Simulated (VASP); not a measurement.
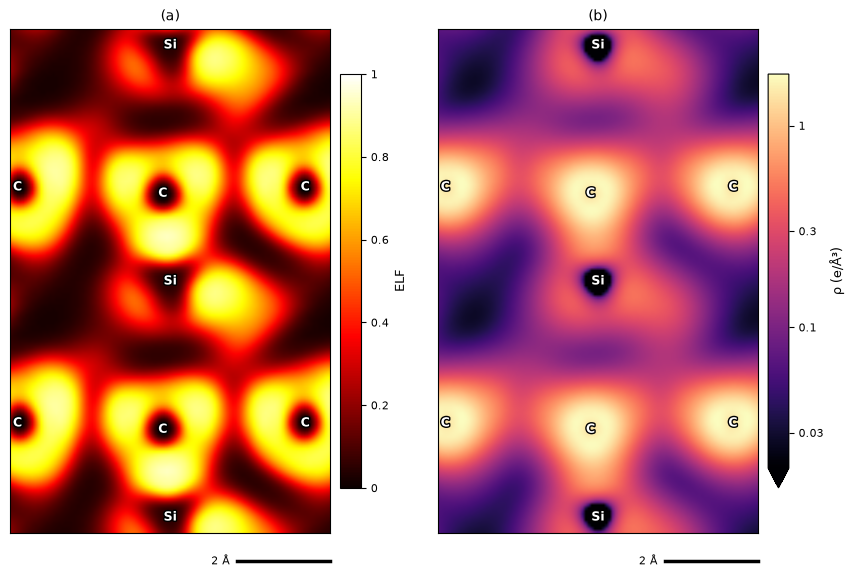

The picture shows: Si7C8 (cell with a defect). (a) electron localisation function; (b) valence charge density (pseudo) on the (100) plane of the calculation cell.

Not relaxed (largest force 1.1 eV/Å); computed pressure about −3 GPa in this cell.

All numbers below come from VASP Kohn-Sham DFT of a periodic cell, PBE, VASP PAW PBE potentials, recommended in VASP 6.6.1.

The density is the valence pseudo-density of a PAW calculation; it isn't the true density close to the nuclei.

### Describe what can be read from this map.

Atoms in the plane: Si and C.
Atoms just off the plane (Si, 0.8 Å away) can leave unmarked features too.
Si–C (1.89 Å): the density is about 0.88 e/Å³ at the midpoint; the ELF peaks at about 0.95 between the atoms, as expected for a shared electron pair.
Between the atoms the lowest density in this plane is 0.03 e/Å³.

Run time: the PBE single point behind this (15 atoms in its input) took 2.9 min (wall time) on one MPI rank of Intel Xeon Platinum 8259CL (Skylake/Cascade Lake). Launch command: `mpirun -np 1 vasp_std > vasp.out`. The host was shared, so the time is rough.
